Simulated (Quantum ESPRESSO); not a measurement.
# Band-structure run, with input and output: SrO (part 1 of 2)

- system: SrO (2 atoms in the cell)
- method: Kohn-Sham DFT of a periodic cell, PW91, spin-orbit coupling, PseudoDojo 0.4 FR PBE standard, no spin polarisation (Quantum ESPRESSO 7.5)

The structure derives from an entry of the Crystallography Open Database. The geometry was changed: volume scaled by 0.92.

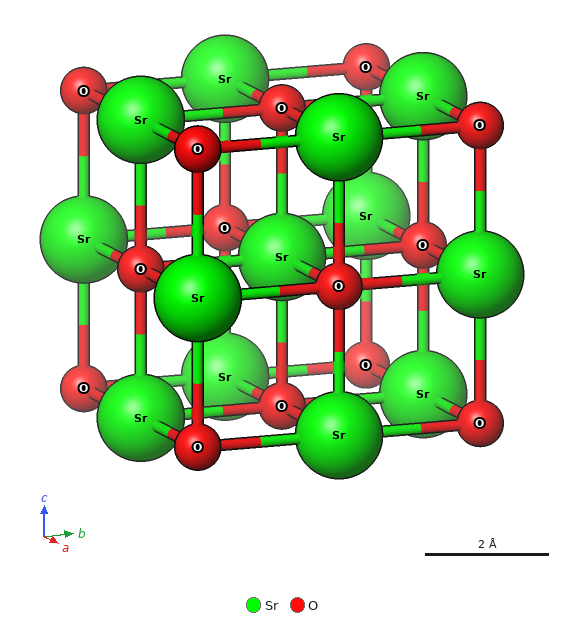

The input geometry (ball-and-stick view of the cell 4 times as large as that of the calculation, set on its symmetry axes, seen slightly off an axis). Near neighbours in the crystal (not all of them lie inside the picture): Sr has 6 O at 2.50 Å; O has 6 Sr at 2.50 Å.

Results in brief

| quantity | value |
| --- | --- |
| outcome | converged |
| space group (tolerance 0.01 Å) | Fm-3m (225) |
| electrons treated | 16 |
| free energy | −1386.4870 eV |
| Fermi energy | 10.832 eV |
| gap on the k-point mesh | 3.29 eV |
| gap on the band path | 3.22 eV |
| pressure | 12.58 GPa |
| largest force (length of the vector) | under 0.001 eV/Å |
| hardware | 1 thread of Arm Neoverse V1, 24 GiB of memory available, shared host |
| wall time | 3.2 min |
| peak memory | 0.19 GiB |

Notes

The record of the run, not the program, notes: potentials made for another functional. Points of doubt noted for this run: potentials made for another functional. The cell is under a pressure of 12.6 GPa at this level, so it is not at its equilibrium volume.

Input
```
&CONTROL
  calculation = 'scf'
  prefix = 'pwscf'
  outdir = './tmp'
  pseudo_dir = './pseudo'
  tprnfor = .true.
  tstress = .true.
  disk_io = 'low'
/
&SYSTEM
  ibrav = 0
  nat = 2
  ntyp = 2
  ecutwfc = 84
  nbnd = 28
  input_dft = 'pw91'
  occupations = 'smearing'
  smearing = 'mp'
  degauss = 0.00999582
  noncolin = .true.
  lspinorb = .true.
/
&ELECTRONS
  conv_thr = 4d-10
  electron_maxstep = 120
  mixing_beta = 0.5
/
ATOMIC_SPECIES
Sr    87.6200 Sr.upf
O     15.9990 O.upf
CELL_PARAMETERS angstrom
   0.0000000000    2.4959547047    2.4959547047
   2.4959547047    0.0000000000    2.4959547047
   2.4959547047    2.4959547047    0.0000000000
ATOMIC_POSITIONS angstrom
Sr     2.4959547047    2.4959547047    2.4959547047
O      0.0000000000    0.0000000000    0.0000000000
K_POINTS automatic
9 9 9 0 0 0
```

File pp_density.in
```
&INPUTPP
  prefix = 'pwscf'
  outdir = './tmp'
  filplot = 'density.dat'
  plot_num = 0
/
&PLOT
  nfile = 1
  filepp(1) = 'density.dat'
  iflag = 3
  output_format = 6
  fileout = 'density.cube'
/
```

File pp_potential.in
```
&INPUTPP
  prefix = 'pwscf'
  outdir = './tmp'
  filplot = 'potential.dat'
  plot_num = 11
/
&PLOT
  nfile = 1
  filepp(1) = 'potential.dat'
  iflag = 3
  output_format = 6
  fileout = 'potential.cube'
/
```

File bands.in
```
&CONTROL
  calculation = 'bands'
  prefix = 'pwscf'
  outdir = './tmp'
  pseudo_dir = './pseudo'
  disk_io = 'low'
  verbosity = 'high'
/
&SYSTEM
  ibrav = 0
  nat = 2
  ntyp = 2
  ecutwfc = 84
  nbnd = 28
  input_dft = 'pw91'
  occupations = 'smearing'
  smearing = 'mp'
  degauss = 0.00999582
  noncolin = .true.
  lspinorb = .true.
/
&ELECTRONS
  conv_thr = 1d-08
  electron_maxstep = 120
  mixing_beta = 0.5
  diago_full_acc = .true.
/
ATOMIC_SPECIES
Sr    87.6200 Sr.upf
O     15.9990 O.upf
CELL_PARAMETERS angstrom
   0.0000000000    2.4959547047    2.4959547047
   2.4959547047    0.0000000000    2.4959547047
   2.4959547047    2.4959547047    0.0000000000
ATOMIC_POSITIONS angstrom
Sr     2.4959547047    2.4959547047    2.4959547047
O      0.0000000000    0.0000000000    0.0000000000
K_POINTS crystal
60
 0.0000000000  0.0000000000  0.0000000000 1
 0.0625000000  0.0000000000  0.0625000000 1
 0.1250000000  0.0000000000  0.1250000000 1
 0.1875000000  0.0000000000  0.1875000000 1
 0.2500000000  0.0000000000  0.2500000000 1
 0.3125000000  0.0000000000  0.3125000000 1
 0.3750000000  0.0000000000  0.3750000000 1
 0.4375000000  0.0000000000  0.4375000000 1
 0.5000000000  0.0000000000  0.5000000000 1
 0.5000000000  0.0625000000  0.5625000000 1
 0.5000000000  0.1250000000  0.6250000000 1
 0.5000000000  0.1875000000  0.6875000000 1
 0.5000000000  0.2500000000  0.7500000000 1
 0.4375000000  0.3125000000  0.7500000000 1
 0.3750000000  0.3750000000  0.7500000000 1
 0.3375000000  0.3375000000  0.6750000000 1
 0.3000000000  0.3000000000  0.6000000000 1
 0.2625000000  0.2625000000  0.5250000000 1
 0.2250000000  0.2250000000  0.4500000000 1
 0.1875000000  0.1875000000  0.3750000000 1
 0.1500000000  0.1500000000  0.3000000000 1
 0.1125000000  0.1125000000  0.2250000000 1
 0.0750000000  0.0750000000  0.1500000000 1
 0.0375000000  0.0375000000  0.0750000000 1
 0.0000000000  0.0000000000  0.0000000000 1
 0.0625000000  0.0625000000  0.0625000000 1
 0.1250000000  0.1250000000  0.1250000000 1
 0.1875000000  0.1875000000  0.1875000000 1
 0.2500000000  0.2500000000  0.2500000000 1
 0.3125000000  0.3125000000  0.3125000000 1
 0.3750000000  0.3750000000  0.3750000000 1
 0.4375000000  0.4375000000  0.4375000000 1
 0.5000000000  0.5000000000  0.5000000000 1
 0.5250000000  0.4500000000  0.5250000000 1
 0.5500000000  0.4000000000  0.5500000000 1
 0.5750000000  0.3500000000  0.5750000000 1
 0.6000000000  0.3000000000  0.6000000000 1
 0.6250000000  0.2500000000  0.6250000000 1
 0.5833333333  0.2500000000  0.6666666667 1
 0.5416666667  0.2500000000  0.7083333333 1
 0.5000000000  0.2500000000  0.7500000000 1
 0.5000000000  0.2857142857  0.7142857143 1
 0.5000000000  0.3214285714  0.6785714286 1
 0.5000000000  0.3571428571  0.6428571429 1
 0.5000000000  0.3928571429  0.6071428571 1
 0.5000000000  0.4285714286  0.5714285714 1
 0.5000000000  0.4642857143  0.5357142857 1
 0.5000000000  0.5000000000  0.5000000000 1
 0.4821428571  0.4821428571  0.5357142857 1
 0.4642857143  0.4642857143  0.5714285714 1
 0.4464285714  0.4464285714  0.6071428571 1
 0.4285714286  0.4285714286  0.6428571429 1
 0.4107142857  0.4107142857  0.6785714286 1
 0.3928571429  0.3928571429  0.7142857143 1
 0.3750000000  0.3750000000  0.7500000000 1
 0.6250000000  0.2500000000  0.6250000000 1
 0.5937500000  0.1875000000  0.5937500000 1
 0.5625000000  0.1250000000  0.5625000000 1
 0.5312500000  0.0625000000  0.5312500000 1
 0.5000000000  0.0000000000  0.5000000000 1
```

Run as:
```bash
OMP_NUM_THREADS=1 pw.x -in pw.in > pw.out
OMP_NUM_THREADS=1 pp.x -in pp_density.in > pp_density.out
OMP_NUM_THREADS=1 pp.x -in pp_potential.in > pp_potential.out
OMP_NUM_THREADS=1 pw.x -in bands.in > bands.out
```

Output
```
This program is part of the open-source Quantum ESPRESSO suite
     for quantum simulation of materials; please cite
         "P. Giannozzi et al., J. Phys.:Condens. Matter 21 395502 (2009);
         "P. Giannozzi et al., J. Phys.:Condens. Matter 29 465901 (2017);
         "P. Giannozzi et al., J. Chem. Phys. 152 154105 (2020);
          URL
     in publications or presentations arising from this work. More details at

     IMPORTANT: XC functional enforced from input :
     Exchange-correlation= PW91
                           (   1   4   2   2   0   0   0)
     Any further DFT definition will be discarded
     Please, verify this is what you really want

     Message from routine setup:
     using ibrav=0 with symmetry is DISCOURAGED, use correct ibrav instead

     G-vector sticks info
     --------------------
     sticks:   dense  smooth     PW     G-vecs:    dense   smooth      PW
     Sum        1039    1039    313                22075    22075    3527

     Using Slab Decomposition

     bravais-lattice index     =            0
     lattice parameter (alat)  =       6.6704  a.u.
     unit-cell volume          =     209.8634 (a.u.)^3
     number of atoms/cell      =            2
     number of atomic types    =            2
     number of electrons       =        16.00
     number of Kohn-Sham states=           28
     kinetic-energy cutoff     =      84.0000  Ry
     charge density cutoff     =     336.0000  Ry
     scf convergence threshold =      4.0E-10
     mixing beta               =       0.5000
     number of iterations used =            8  plain     mixing
     Exchange-correlation= PW91
                           (   1   4   2   2   0   0   0)
     Non magnetic calculation with spin-orbit

     celldm(1)=   6.670380  celldm(2)=   0.000000  celldm(3)=   0.000000
     celldm(4)=   0.000000  celldm(5)=   0.000000  celldm(6)=   0.000000

     crystal axes: (cart. coord. in units of alat)
               a(1) = (   0.000000   0.707107   0.707107 )
               a(2) = (   0.707107   0.000000   0.707107 )
               a(3) = (   0.707107   0.707107   0.000000 )

     reciprocal axes: (cart. coord. in units 2 pi/alat)
               b(1) = ( -0.707107  0.707107  0.707107 )
               b(2) = (  0.707107 -0.707107  0.707107 )
               b(3) = (  0.707107  0.707107 -0.707107 )

     PseudoPot. # 1 for Sr read from file:
     Sr.upf
     Pseudo is Norm-conserving + core correction, Zval = 10.0
     Generated using ONCVPSP code by D. R. Hamann
     Using radial grid of 1834 points, 10 beta functions with:
                l(1) =   0
                l(2) =   0
                l(3) =   1
                l(4) =   1
                l(5) =   1
                l(6) =   1
                l(7) =   2
                l(8) =   2
                l(9) =   2
               l(10) =   2

     PseudoPot. # 2 for O  read from file:
     O.upf
     Pseudo is Norm-conserving + core correction, Zval =  6.0
     Generated using ONCVPSP code by D. R. Hamann
     Using radial grid of  936 points,  8 beta functions with:
                l(1) =   0
                l(2) =   0
                l(3) =   1
                l(4) =   1
                l(5) =   1
                l(6) =   1
                l(7) =   2
                l(8) =   2

     atomic species   valence    mass     pseudopotential
     Sr               10.00    87.62000     Sr( 1.00)
     O                 6.00    15.99900     O ( 1.00)

     48 Sym. Ops., with inversion, found

   Cartesian axes

     site n.     atom                  positions (alat units)
         1        Sr     tau(   1) = (   0.7071068   0.7071068   0.7071068  )
         2        O      tau(   2) = (   0.0000000   0.0000000   0.0000000  )

     number of k points=    35  Methfessel-Paxton smearing, width (Ry)=  0.0100
                       cart. coord. in units 2pi/alat
        k(    1) = (   0.0000000   0.0000000   0.0000000), wk =   0.0013717
        k(    2) = (   0.0785674   0.0785674  -0.0785674), wk =   0.0109739
        k(    3) = (   0.1571348   0.1571348  -0.1571348), wk =   0.0109739
        k(    4) = (   0.2357023   0.2357023  -0.2357023), wk =   0.0109739
        k(    5) = (   0.3142697   0.3142697  -0.3142697), wk =   0.0109739
        k(    6) = (   0.1571348   0.0000000  -0.0000000), wk =   0.0082305
        k(    7) = (   0.2357023   0.0785674  -0.0785674), wk =   0.0329218
        k(    8) = (   0.3142697   0.1571348  -0.1571348), wk =   0.0329218
        k(    9) = (   0.3928371   0.2357023  -0.2357023), wk =   0.0329218
        k(   10) = (  -0.2357023  -0.3928371   0.3928371), wk =   0.0329218
        k(   11) = (  -0.1571348  -0.3142697   0.3142697), wk =   0.0329218
        k(   12) = (  -0.0785674  -0.2357023   0.2357023), wk =   0.0329218
        k(   13) = (  -0.0000000  -0.1571348   0.1571348), wk =   0.0164609
        k(   14) = (   0.3142697   0.0000000  -0.0000000), wk =   0.0082305
        k(   15) = (   0.3928371   0.0785674  -0.0785674), wk =   0.0329218
        k(   16) = (   0.4714045   0.1571348  -0.1571348), wk =   0.0329218
        k(   17) = (  -0.1571348  -0.4714045   0.4714045), wk =   0.0329218
        k(   18) = (  -0.0785674  -0.3928371   0.3928371), wk =   0.0329218
        k(   19) = (  -0.0000000  -0.3142697   0.3142697), wk =   0.0164609
        k(   20) = (   0.4714045   0.0000000  -0.0000000), wk =   0.0082305
        k(   21) = (   0.5499719   0.0785674  -0.0785674), wk =   0.0329218
        k(   22) = (  -0.0785674  -0.5499719   0.5499719), wk =   0.0329218
        k(   23) = (  -0.0000000  -0.4714045   0.4714045), wk =   0.0164609
        k(   24) = (   0.6285394   0.0000000  -0.0000000), wk =   0.0082305
        k(   25) = (  -0.0000000  -0.6285394   0.6285394), wk =   0.0164609
        k(   26) = (   0.3142697   0.1571348  -0.0000000), wk =   0.0329218
        k(   27) = (   0.3928371   0.2357023  -0.0785674), wk =   0.0658436
        k(   28) = (  -0.2357023  -0.3928371   0.5499719), wk =   0.0658436
        k(   29) = (   0.4714045   0.1571348  -0.0000000), wk =   0.0329218
        k(   30) = (  -0.1571348  -0.4714045   0.6285394), wk =   0.0658436
        k(   31) = (  -0.0785674  -0.3928371   0.5499719), wk =   0.0658436
        k(   32) = (  -0.0000000  -0.3142697   0.4714045), wk =   0.0329218
        k(   33) = (  -0.0785674  -0.5499719   0.7071068), wk =   0.0329218
        k(   34) = (  -0.0000000  -0.4714045   0.6285394), wk =   0.0329218
        k(   35) = (  -0.0785674  -0.3928371   0.7071068), wk =   0.0329218

     Dense  grid:    22075 G-vectors     FFT dimensions: (  40,  40,  40)

     Initial potential from superposition of free atoms

     starting charge      15.9916, renormalised to      16.0000
     Starting wfcs are   18 randomized atomic wfcs +   10 random wfcs

     Self-consistent Calculation

     iteration #  1     ecut=    84.00 Ry     beta= 0.50
     Davidson diagonalization with overlap
     ethr =  1.00E-02,  avg # of iterations =  7.8

     total energy              =    -101.68154065 Ry
     estimated scf accuracy    <       0.60727123 Ry

     iteration #  2     ecut=    84.00 Ry     beta= 0.50
     Davidson diagonalization with overlap
     ethr =  3.80E-03,  avg # of iterations =  2.0

     total energy              =    -101.83203648 Ry
     estimated scf accuracy    <       0.36908007 Ry

     iteration #  3     ecut=    84.00 Ry     beta= 0.50
     Davidson diagonalization with overlap
     ethr =  2.31E-03,  avg # of iterations =  2.0

     total energy              =    -101.90281089 Ry
     estimated scf accuracy    <       0.00933789 Ry

     iteration #  4     ecut=    84.00 Ry     beta= 0.50
     Davidson diagonalization with overlap
     ethr =  5.84E-05,  avg # of iterations =  3.1

     total energy              =    -101.90446720 Ry
     estimated scf accuracy    <       0.00604049 Ry

     iteration #  5     ecut=    84.00 Ry     beta= 0.50
     Davidson diagonalization with overlap
     ethr =  3.78E-05,  avg # of iterations =  1.2

     total energy              =    -101.90486841 Ry
     estimated scf accuracy    <       0.00029105 Ry

     iteration #  6     ecut=    84.00 Ry     beta= 0.50
     Davidson diagonalization with overlap
     ethr =  1.82E-06,  avg # of iterations =  2.7

     total energy              =    -101.90491476 Ry
     estimated scf accuracy    <       0.00000228 Ry

     iteration #  7     ecut=    84.00 Ry     beta= 0.50
     Davidson diagonalization with overlap
     ethr =  1.43E-08,  avg # of iterations =  2.0

     total energy              =    -101.90491530 Ry
     estimated scf accuracy    <       0.00000109 Ry

     iteration #  8     ecut=    84.00 Ry     beta= 0.50
     Davidson diagonalization with overlap
     ethr =  6.83E-09,  avg # of iterations =  1.3

     total energy              =    -101.90491551 Ry
     estimated scf accuracy    <       0.00000002 Ry

     iteration #  9     ecut=    84.00 Ry     beta= 0.50
     Davidson diagonalization with overlap
     ethr =  1.31E-10,  avg # of iterations =  2.2

     total energy              =    -101.90491551 Ry
     estimated scf accuracy    <       0.00000001 Ry

     iteration # 10     ecut=    84.00 Ry     beta= 0.50
     Davidson diagonalization with overlap
     ethr =  7.77E-11,  avg # of iterations =  2.0

     End of self-consistent calculation

          k = 0.0000 0.0000 0.0000 (  2733 PWs)   bands (ev):

   -22.9951 -22.9951  -6.1188  -6.1188  -5.3246  -5.3246  -4.1510  -4.1510
    -4.1510  -4.1510   8.9517   8.9517   9.0216   9.0216   9.0216   9.0216
    13.7064  13.7064  15.4429  15.4429  15.4429  15.4429  15.4814  15.4814
    17.8395  17.8395  17.8395  17.8395

          k = 0.0786 0.0786-0.0786 (  2719 PWs)   bands (ev):

   -22.9717 -22.9717  -6.4608  -6.4608  -5.1982  -5.1982  -4.1632  -4.1632
    -4.0024  -4.0024   8.6155   8.6155   8.8001   8.8001   8.8373   8.8373
    14.2897  14.2897  15.3151  15.3151  15.7077  15.7077  15.7342  15.7342
    18.2089  18.2089  18.2153  18.2153

          k = 0.1571 0.1571-0.1571 (  2716 PWs)   bands (ev):

   -22.9117 -22.9117  -7.0446  -7.0446  -5.1079  -5.1079  -4.1935  -4.1935
    -3.6787  -3.6787   7.8523   7.8523   8.3866   8.3866   8.4163   8.4163
    15.2326  15.2326  15.6396  15.6396  16.4477  16.4477  16.4758  16.4758
    19.1583  19.1583  19.1800  19.1800

          k = 0.2357 0.2357-0.2357 (  2731 PWs)   bands (ev):
```
